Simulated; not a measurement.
# The first electron to leave In⁹⁺

Aim: remove one electron from each of the outer sub-shells of In⁹⁺ ([Kr] 4d4) in turn, let the ion relax, and find the cheapest removal. The parent's configuration is the lowest that an earlier search found at this level.

Method: scalar-relativistic Kohn-Sham, r2SCAN, spin-polarised, spherical densities, finite nucleus; open shells are filled with parallel spins first. Code: a radial shooting solver on a logarithmic mesh, Libxc functionals.

## Step 1: The atom as given

- element: indium (Z = 49)
- charge: +9
- electrons: 40
- configuration: [Kr] 4d4
- nuclear rms radius: 4.6156 fm

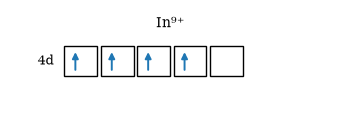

The shells outside the core, filled by Hund's rule for the drawing.

In the logs a row gives level, spin channel, occupation and eigenvalue; Etot, Ekin, Encl (electron-nucleus), Eh (Hartree) and Exc are energies, all in hartree; err is the last residual, it the number of iterations.

## Step 2: The parent, In⁹⁺

From an earlier run at this level the parent has E = -5857.562554 hartree and these outer levels (eV):

```
  level  occupation  energy (eV)
  3d up           5      -606.42
3d down           5      -604.92
  4s up           1      -282.44
4s down           1      -275.88
  4p up           3      -237.44
4p down           3      -230.73
  4d up           4      -169.37
4d down           0      -162.47
```

## Step 3: Remove 4d: [Kr] 4d3

The run's settings:

```text
Z 49
configuration [Kr] 4d3
relativity scalar-relativistic
functional r2scan,r2scan
spin polarised
nucleus finite rms 4.6156 fm
c 137.035999084
```

Log:

```text
1s      1   1.0000       -1029.21715235
2s      1   1.0000        -160.98970456
2p      1   3.0000        -145.14993445
3s      1   1.0000         -36.59305280
3p      1   3.0000         -31.36986664
3d      1   5.0000         -23.30778655
4s      1   1.0000         -11.25055481
4p      1   3.0000          -9.57738876
4d      1   3.0000          -7.03953976
1s      2   1.0000       -1029.21775059
2s      2   1.0000        -160.93211854
2p      2   3.0000        -145.10722865
3s      2   1.0000         -36.57877370
3p      2   3.0000         -31.34895585
3d      2   5.0000         -23.26386155
4s      2   1.0000         -11.05730371
4p      2   3.0000          -9.37968544
4d      2   0.0000          -6.83506266
Etot -5850.93387799466
Ekin 6100.338436369166
Encl -13863.16917041153
Eh 2065.0923324369223
Exc -153.1954763892188
err 1.4216236854740415e-06
it 12
```

E − E(parent) = 180.38 eV.

## Step 4: Remove 4p: [Ar] 3d10 4s2 4p5 4d4

Settings, as their differences from step 3:

```diff
@@ -1,3 +1,3 @@
 Z 49
-configuration [Kr] 4d3
+configuration [Ar] 3d10 4s2 4p5 4d4
 relativity scalar-relativistic
```

Log:

```text
1s      1   1.0000       -1029.35361823
2s      1   1.0000        -161.06952767
2p      1   3.0000        -145.23452729
3s      1   1.0000         -36.66309739
3p      1   3.0000         -31.44273577
3d      1   5.0000         -23.38268592
4s      1   1.0000         -11.34764130
4p      1   3.0000          -9.67069681
4d      1   4.0000          -7.12413187
1s      2   1.0000       -1029.33637059
2s      2   1.0000        -160.98822765
2p      2   3.0000        -145.16423291
3s      2   1.0000         -36.63248258
3p      2   3.0000         -31.39943996
3d      2   5.0000         -23.30697306
4s      2   1.0000         -11.00762142
4p      2   2.0000          -9.32865900
4d      2   0.0000          -6.78179781
Etot -5848.662186996654
Ekin 6097.920822678758
Encl -13856.082404475306
Eh 2062.7632239381255
Exc -153.26382913823068
err 1.7779663523691989e-06
it 12
```

E − E(parent) = 242.19 eV.

## Step 5: Remove 4s: [Ar] 3d10 4s1 4p6 4d4

The run's settings:

```text
Z 49
configuration [Ar] 3d10 4s1 4p6 4d4
relativity scalar-relativistic
functional r2scan,r2scan
spin polarised
nucleus finite rms 4.6156 fm
c 137.035999084
```

Log:

```text
1s      1   1.0000       -1029.38861017
2s      1   1.0000        -161.10967647
2p      1   3.0000        -145.27039197
3s      1   1.0000         -36.70685480
3p      1   3.0000         -31.48567824
3d      1   5.0000         -23.42599766
4s      1   1.0000         -11.37276041
4p      1   3.0000          -9.69296097
4d      1   4.0000          -7.14248205
1s      2   1.0000       -1029.37547911
2s      2   1.0000        -161.02409850
2p      2   3.0000        -145.20308399
3s      2   1.0000         -36.67259947
3p      2   3.0000         -31.44075253
3d      2   5.0000         -23.34891525
4s      2   0.0000         -11.02030917
4p      2   3.0000          -9.34605964
4d      2   0.0000          -6.80676774
Etot -5846.986067998751
Ekin 6095.909419451806
Encl -13851.13586597689
Eh 2061.400670607606
Exc -153.1602920812725
err 1.604784234948643e-06
it 12
```

E − E(parent) = 287.80 eV.

## Step 6: Remove 3d: [Ar] 3d9 4s2 4p6 4d4

The run's settings:

```text
Z 49
configuration [Ar] 3d9 4s2 4p6 4d4
relativity scalar-relativistic
functional r2scan,r2scan
spin polarised
nucleus finite rms 4.6156 fm
c 137.035999084
```

Log:

```text
1s      1   1.0000       -1030.58992357
2s      1   1.0000        -162.45104597
2p      1   3.0000        -146.60464173
3s      1   1.0000         -37.56863031
3p      1   3.0000         -32.35386206
3d      1   5.0000         -24.38488091
4s      1   1.0000         -11.53580409
4p      1   3.0000          -9.83758890
4d      1   4.0000          -7.26507972
1s      2   1.0000       -1030.59025809
2s      2   1.0000        -162.25851293
2p      2   3.0000        -146.46167810
3s      2   1.0000         -37.43072518
3p      2   3.0000         -32.20205575
3d      2   4.0000         -24.17630116
4s      2   1.0000         -11.26343104
4p      2   3.0000          -9.56243470
4d      2   0.0000          -6.98571317
Etot -5834.3778034292245
Ekin 6083.980111774029
Encl -13797.731399955857
Eh 2031.0996305386493
Exc -151.7261457860456
err 1.4436357156644504e-06
it 12
```

E − E(parent) = 630.89 eV.

## Step 7: Summary of results

```
     case    final configuration  Δ-SCF (eV)  −ε of the level emptied (eV)
remove 4d               [Kr] 4d3      180.38                        169.37
remove 4p  [Ar] 3d10 4s2 4p5 4d4      242.19                        230.73
remove 4s  [Ar] 3d10 4s1 4p6 4d4      287.80                        275.88
remove 3d   [Ar] 3d9 4s2 4p6 4d4      630.89                        604.92
```

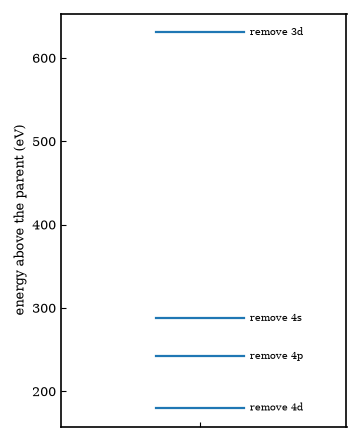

Cost of each removal (blue) and rearrangement (red).

In words: The 4d electron leaves first, at 180.38 eV; the next cheapest, 4p, costs 242.19 eV. 4d is also the highest occupied level of the parent. NIST lists 178 eV (theoretical), between the same two configurations. Open shells are spherical and high-spin; term and fine-structure splittings are not resolved. Spin-orbit splitting is averaged out at the scalar-relativistic level.

Run times: 5 timed runs behind this took 0.14 to 0.15 s of wall time each (median 0.14 s), on one thread (processor not recorded).
